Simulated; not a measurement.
**CH₂B (quartet): correlated methods under varied settings**

What do other methods and options give for CH₂B (quartet) at this geometry, and how long do they take?

Program: an electronic-structure code, Gaussian basis. Level of theory: the settings change from run to run. These are calculated values, not measurements.

18 further runs of the same task are left out: 6 that didn't finish, 12 set aside as unsound or not needed. Runs told in other sessions of the task aren't counted.

**1. The geometry**

The geometry is a PBE0/def2-TZVP stationary point (not a proven minimum).

4 atoms, charge 0, spin multiplicity 4.

Atoms are counted from 1 here; the program's logs count them from 0.

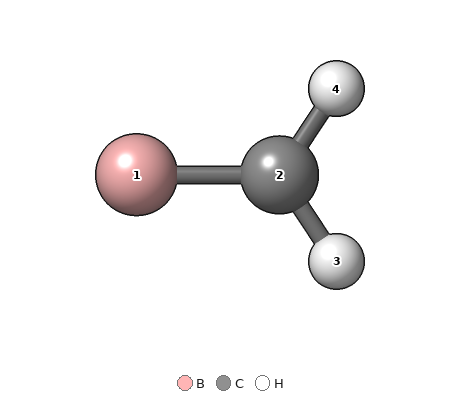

The geometry (boron pink, carbon grey, hydrogen white); atoms are numbered from 1 in the order of the file.

**2. MRCISD+Q(relaxed)(5,6)/STO-3G**

in.yaml reads:

```yaml
crystal:
  periodic: [false, false, false]
  atoms:
    - {symbol: B, position_ang: [0.000000, 0.000000, 0.898833]}
    - {symbol: C, position_ang: [0.000000, 0.000000, -0.606573]}
    - {symbol: H, position_ang: [0.000000, -0.912704, -1.206376]}
    - {symbol: H, position_ang: [0.000000, 0.912704, -1.206376]}
basis:
  gaussian: {orbitals: STO-3G, fitting: {mean_field: def2-universal-jkfit}}
magnetization: {spin_polarized: false, initial_magnetization: 3}
correlation: {method: fic_mrcisd_q_relaxed, electrons: outside_noble_gas, active_space: {window: {electrons: 5, orbitals: 6}}}
```

On the command line:

```
$ dft run in.yaml --threads 1 --pin off --events-out ev --progress --plain --max-ram 2393MiB
```

The log of the run:

```text
Functional definition: HF
  name "HF"
  cite "Fock, Z. Phys. 61, 126 (1930) doi:10.1007/BF01340294"
  parent pbe
  exchange = exact_x
  correlation = 0
186 factors; integrals over basis functions are off by at most 3.8e-3 eV
mean field evaluation 1: about -1704.5522 eV, gradient 1.2e1 eV
mean field evaluation 2: about -1706.3474 eV, gradient 6.3e0 eV
mean field evaluation 4: about -1706.6462 eV, gradient 2.1e-1 eV
mean field evaluation 8: about -1706.6469 eV, gradient 1.3e-6 eV
mean field evaluation 16: about -1705.2695 eV, gradient 1.6e-1 eV
mean field -1706.64694316 eV, -62.7181183542 hartree, gradient 1.3e-6 eV, S^2 3.750000; 4 other end points of the search recorded, 0 dependent functions left out
reference -1706.64694316 eV, -62.7181183542 hartree; 8, 5 occupied and 4, 7 virtual orbitals, 186 factors
state -1707.31101134 eV, -62.7425224096 hartree
contracted CI cycle   1: correlation 0.00000000 eV, 0.0000000000 hartree, residual 7.99e0 eV
contracted CI cycle   2: correlation -1.25772608 eV, -0.0462205809 hartree, residual 1.63e0 eV
contracted CI cycle   3: correlation -1.31276326 eV, -0.0482431600 hartree, residual 4.24e-1 eV
contracted CI cycle   4: correlation -1.31647190 eV, -0.0483794502 hartree, residual 1.42e-1 eV
contracted CI cycle   5: correlation -1.31690532 eV, -0.0483953779 hartree, residual 3.98e-2 eV
contracted CI cycle   6: correlation -1.31694292 eV, -0.0483967596 hartree, residual 1.19e-2 eV
contracted CI cycle   7: correlation -1.31694607 eV, -0.0483968754 hartree, residual 3.61e-3 eV
contracted CI cycle   8: correlation -1.31694634 eV, -0.0483968854 hartree, residual 1.11e-3 eV
state -1707.31101134 eV, -62.7425224096 hartree; corrected -1708.66730081 eV, -62.7923651284 hartree
state -1707.16057971 eV, -62.7369941492 hartree
contracted CI cycle   1: correlation 0.00000000 eV, 0.0000000000 hartree, residual 8.19e0 eV
contracted CI cycle   2: correlation -1.36991911 eV, -0.0503435988 hartree, residual 1.67e0 eV
contracted CI cycle   3: correlation -1.44243693 eV, -0.0530085796 hartree, residual 6.09e-1 eV
contracted CI cycle   4: correlation -1.45088757 eV, -0.0533191346 hartree, residual 1.81e-1 eV
contracted CI cycle   5: correlation -1.45169379 eV, -0.0533487627 hartree, residual 6.51e-2 eV
contracted CI cycle   6: correlation -1.45180868 eV, -0.0533529849 hartree, residual 2.45e-2 eV
contracted CI cycle   7: correlation -1.45182437 eV, -0.0533535614 hartree, residual 8.18e-3 eV
contracted CI cycle   8: correlation -1.45182596 eV, -0.0533536198 hartree, residual 2.43e-3 eV
contracted CI cycle   9: correlation -1.45182609 eV, -0.0533536248 hartree, residual 8.16e-4 eV
state -1707.16057971 eV, -62.7369941492 hartree; corrected -1708.66581917 eV, -62.7923106794 hartree
state -1707.31101134 eV, -62.7425224096 hartree; corrected -1708.66730081 eV, -62.7923651284 hartree
the orbitals are reached from a further start. From the first start the search ends at -1707.16056924 eV, -62.7369937644 hartree
Total energy: -1708.66730081 eV, -62.7923651284 hartree
```

Wall time 1.1 s (1 thread of INTEL XEON PLATINUM 8581C at 2.10GHz, shared host).

From the report: 28 determinants; active occupations 1.98, 1.00, 1.00, 0.99, 0.02, 0.02.

**3. CCSD on ROHF/6-31G**

in.yaml reads:

```yaml
crystal:
  periodic: [false, false, false]
  atoms:
    - {symbol: B, position_ang: [0.000000, 0.000000, 0.898833]}
    - {symbol: C, position_ang: [0.000000, 0.000000, -0.606573]}
    - {symbol: H, position_ang: [0.000000, -0.912704, -1.206376]}
    - {symbol: H, position_ang: [0.000000, 0.912704, -1.206376]}
basis:
  gaussian: {orbitals: 6-31G}
magnetization: {spin_polarized: false, initial_magnetization: 3}
correlation: {method: ccsd, electrons: valence}
scf: {omitted_lower_state_checks: [cluster_reference]}
```

The command is unchanged.

The log of the run:

```text
Functional definition: HF
  name "HF"
  cite "Fock, Z. Phys. 61, 126 (1930) doi:10.1007/BF01340294"
  parent pbe
  exchange = exact_x
  correlation = 0
these checks for a lower state are left out or cut short: cluster_reference
317 factors; integrals over basis functions are off by at most 2.6e-4 eV
mean field evaluation 1: about -1726.9645 eV, gradient 1.1e1 eV
mean field evaluation 2: about -1726.9658 eV, gradient 1.1e1 eV
mean field evaluation 4: about -1728.5352 eV, gradient 1.4e0 eV
mean field evaluation 8: about -1728.5475 eV, gradient 6.7e-4 eV
mean field evaluation 16: about -1728.4352 eV, gradient 1.2e0 eV
mean field -1728.54753783 eV, -63.5229503635 hartree, gradient 1.7e-6 eV, S^2 3.750000; 2 other end points of the search recorded, 0 dependent functions left out
2 core orbitals not correlated: weight in the atoms' cores, before any rotation towards them, 1.000 or more for the frozen orbitals, at most 0.000 for the correlated occupied ones
reference -1728.54753783 eV, -63.5229503635 hartree; 6, 3 occupied and 14, 17 virtual orbitals, 317 factors
second order -2.47626359 eV of doubles, -0.02221109 eV of singles
cycle   1  -2.88448973 eV  change   -3.9e-1 eV  update   5.0e-2
cycle   2  -3.06598009 eV  change   -1.8e-1 eV  update   2.3e-2
cycle   3  -3.08215261 eV  change   -1.6e-2 eV  update   7.4e-3
cycle   4  -3.08139496 eV  change    7.6e-4 eV  update   2.1e-3
cycle   5  -3.08151074 eV  change   -1.2e-4 eV  update   7.6e-4
cycle   6  -3.08140420 eV  change    1.1e-4 eV  update   2.4e-4
cycle   7  -3.08146737 eV  change   -6.3e-5 eV  update   8.4e-5
cycle   8  -3.08147968 eV  change   -1.2e-5 eV  update   2.7e-5
cycle   9  -3.08147766 eV  change    2.0e-6 eV  update   9.8e-6
Total energy: -1731.62901549 eV, -63.6361925788 hartree
Checks for a lower state left out: cluster_reference
```

It took 0.27 s on 1 thread of INTEL XEON PLATINUM 8581C at 2.10GHz, shared host.

From the report: correlation -3.0815 eV; T1 0.016; largest double amplitude 0.04.

**4. MRCISD+Q(relaxed)(5,4)/6-31G**

Changes to in.yaml since step 3:

```diff
@@ -10,3 +10,4 @@
 magnetization: {spin_polarized: false, initial_magnetization: 3}
-correlation: {method: ccsd, electrons: valence}
-scf: {omitted_lower_state_checks: [cluster_reference]}
+hamiltonian: {pseudopotentials: {relativity: scalar}}
+correlation: {method: fic_mrcisd_q_relaxed, electrons: valence, active_space: {window: {electrons: 5, orbitals: 4}}}
+accuracy: high
```

Launched as before.

The log of the run:

```text
Functional definition: HF
  name "HF"
  cite "Fock, Z. Phys. 61, 126 (1930) doi:10.1007/BF01340294"
  parent pbe
  exchange = exact_x
  correlation = 0
540 factors; integrals over basis functions are off by at most 3.8e-9 eV
mean field evaluation 1: about -1727.5257 eV, gradient 1.1e1 eV
mean field evaluation 2: about -1727.5270 eV, gradient 1.1e1 eV
mean field evaluation 4: about -1729.0954 eV, gradient 1.4e0 eV
mean field evaluation 8: about -1729.1078 eV, gradient 6.8e-4 eV
mean field evaluation 16: about -1729.1070 eV, gradient 2.4e-1 eV
mean field -1729.10782098 eV, -63.5435403897 hartree, gradient 9.3e-9 eV, S^2 3.750000; 2 other end points of the search recorded, 0 dependent functions left out
reference -1729.10782098 eV, -63.5435403897 hartree; 8, 5 occupied and 14, 17 virtual orbitals, 540 factors
state -1729.10782098 eV, -63.5435403897 hartree
contracted CI cycle   1: correlation 0.00000000 eV, 0.0000000000 hartree, residual 1.34e1 eV
contracted CI cycle   2: correlation -2.83321713 eV, -0.1041188090 hartree, residual 2.22e0 eV
contracted CI cycle   3: correlation -2.94285937 eV, -0.1081480870 hartree, residual 6.81e-1 eV
contracted CI cycle   4: correlation -2.95436479 eV, -0.1085709033 hartree, residual 2.68e-1 eV
contracted CI cycle   5: correlation -2.95622484 eV, -0.1086392593 hartree, residual 8.55e-2 eV
contracted CI cycle   6: correlation -2.95644116 eV, -0.1086472089 hartree, residual 2.89e-2 eV
contracted CI cycle   7: correlation -2.95646135 eV, -0.1086479506 hartree, residual 9.47e-3 eV
contracted CI cycle   8: correlation -2.95646350 eV, -0.1086480295 hartree, residual 3.37e-3 eV
contracted CI cycle   9: correlation -2.95646380 eV, -0.1086480409 hartree, residual 1.15e-3 eV
contracted CI cycle  10: correlation -2.95646384 eV, -0.1086480423 hartree, residual 3.98e-4 eV
contracted CI cycle  11: correlation -2.95646385 eV, -0.1086480424 hartree, residual 1.15e-4 eV
contracted CI cycle  12: correlation -2.95646385 eV, -0.1086480424 hartree, residual 3.19e-5 eV
contracted CI cycle  13: correlation -2.95646385 eV, -0.1086480424 hartree, residual 9.58e-6 eV
contracted CI cycle  14: correlation -2.95646385 eV, -0.1086480424 hartree, residual 3.14e-6 eV
contracted CI cycle  15: correlation -2.95646385 eV, -0.1086480424 hartree, residual 9.38e-7 eV
state -1729.10782098 eV, -63.5435403897 hartree; corrected -1732.24140315 eV, -63.6586974102 hartree
WARN: 1 active orbitals are nearly empty or full. The corrections depend on them more than the energy does, and are more stable in an active space without them
Total energy: -1732.24140315 eV, -63.6586974102 hartree
Relativity: scalar
```

It took 0.63 s on 1 thread of INTEL XEON PLATINUM 8581C at 2.10GHz, shared host.

From the report: 2 determinants; active occupations 2.00, 1.00, 1.00, 1.00. The report marks this result as in doubt.

**5. CASSCF(5,9)/6-31G**

Changes to in.yaml since step 4:

```diff
@@ -10,4 +10,3 @@
 magnetization: {spin_polarized: false, initial_magnetization: 3}
-hamiltonian: {pseudopotentials: {relativity: scalar}}
-correlation: {method: fic_mrcisd_q_relaxed, electrons: valence, active_space: {window: {electrons: 5, orbitals: 4}}}
-accuracy: high
+correlation: {active_space: {window: {electrons: 5, orbitals: 9}}}
+output: {forces: true}
```

Launched as before.

The log of the run:

```text
Functional definition: HF
  name "HF"
  cite "Fock, Z. Phys. 61, 126 (1930) doi:10.1007/BF01340294"
  parent pbe
  exchange = exact_x
  correlation = 0
317 factors; integrals over basis functions are off by at most 2.6e-4 eV
mean field evaluation 1: about -1726.9645 eV, gradient 1.1e1 eV
mean field evaluation 2: about -1726.9658 eV, gradient 1.1e1 eV
mean field evaluation 4: about -1728.5352 eV, gradient 1.4e0 eV
mean field evaluation 8: about -1728.5475 eV, gradient 6.7e-4 eV
mean field evaluation 16: about -1728.4352 eV, gradient 1.2e0 eV
mean field -1728.54753783 eV, -63.5229503635 hartree, gradient 1.7e-6 eV, S^2 3.750000; 2 other end points of the search recorded, 0 dependent functions left out
reference -1728.54753783 eV, -63.5229503635 hartree; 8, 5 occupied and 14, 17 virtual orbitals, 317 factors
state -1729.50087100 eV, -63.5579847115 hartree
the calculation of the forces begins
Total energy: -1729.50087100 eV, -63.5579847115 hartree
Atom 0 at     0.000000     0.000000     0.898833 Å, force     0.000000     0.000000     1.259063 eV/Å
Atom 1 at     0.000000     0.000000    -0.606573 Å, force     0.000000     0.000000    -1.754474 eV/Å
Atom 2 at     0.000000    -0.912704    -1.206376 Å, force    -0.000000     0.377334     0.247705 eV/Å
Atom 3 at     0.000000     0.912704    -1.206376 Å, force     0.000000    -0.377334     0.247705 eV/Å
Dipole moment:     0.000000    -0.000000    -0.285938 e Å
```

Run time: 2.5 s. Hardware: 1 thread of INTEL XEON PLATINUM 8581C at 2.10GHz, shared host.

From the report: 1,134 determinants; active occupations 1.97, 1.00, 1.00, 0.99, 0.02, 0.02, 0.00, 0.00, 0.00.

(Continued in part 2 of 2.)

Hardware used for the timed runs behind this: one thread of Intel Xeon Platinum 8581C. The machines were shared with other jobs. The program was a development build.
